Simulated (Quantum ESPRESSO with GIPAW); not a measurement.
# Why Se(1) and Se(2) differ in the NMR of H₂SeO₃

H₂SeO₃, triclinic, space group P1 (No. 1). The magnetic shielding tensors come from a GIPAW calculation (PBEsol, Quantum ESPRESSO), after the atoms had been relaxed in the given cell. The method adds up four parts: the currents of the core electrons, of the valence electrons as smooth waves, and two corrections for what these waves miss close to the nucleus, one diamagnetic and one paramagnetic.

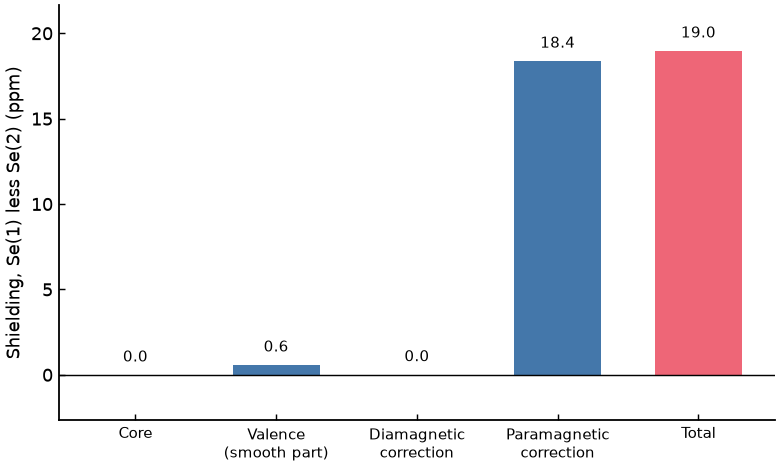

| site | neighbours | core | valence | diamagnetic corr. | paramagnetic corr. | shielding (ppm) |
| --- | --- | --- | --- | --- | --- | --- |
| Se(2) | three O at 1.69 to 1.78 Å | 2629.7 | 15.5 | 318.2 | −2737.4 | 226.0 |
| Se(1) | three O at 1.67 to 1.78 Å | 2629.7 | 16.1 | 318.3 | −2719.1 | 245.0 |

Se(1) is shielded by 19.0 ppm more than Se(2). Most of this, 18.4 ppm, comes from the paramagnetic correction. The core part is that of the free atom and so the same on both. The paramagnetic part depends on how easily the field mixes filled with empty states around the atom, which is where neighbours and bonds tell. NMR of H₂SeO₃ has been measured on another structure (P2₁2₁2₁).

Measured cost of this study's runs, whether or not they are used above (PBEsol, H2SeO3, 12 atoms, k-mesh 4×4×3, cutoff 65 Ry), all on 4 MPI ranks of Arm Neoverse V1, shared host:

| program | run | wall time |
| --- | --- | --- |
| Quantum ESPRESSO's pw.x | SCF | 3.4 min |
| Quantum ESPRESSO's gipaw.x | NMR shieldings | 27 min |

Each time is that of one step. Some steps read the files of earlier runs, which need not all be listed here.

[This study's Quantum ESPRESSO runs used a patched development version (8.0dev).]
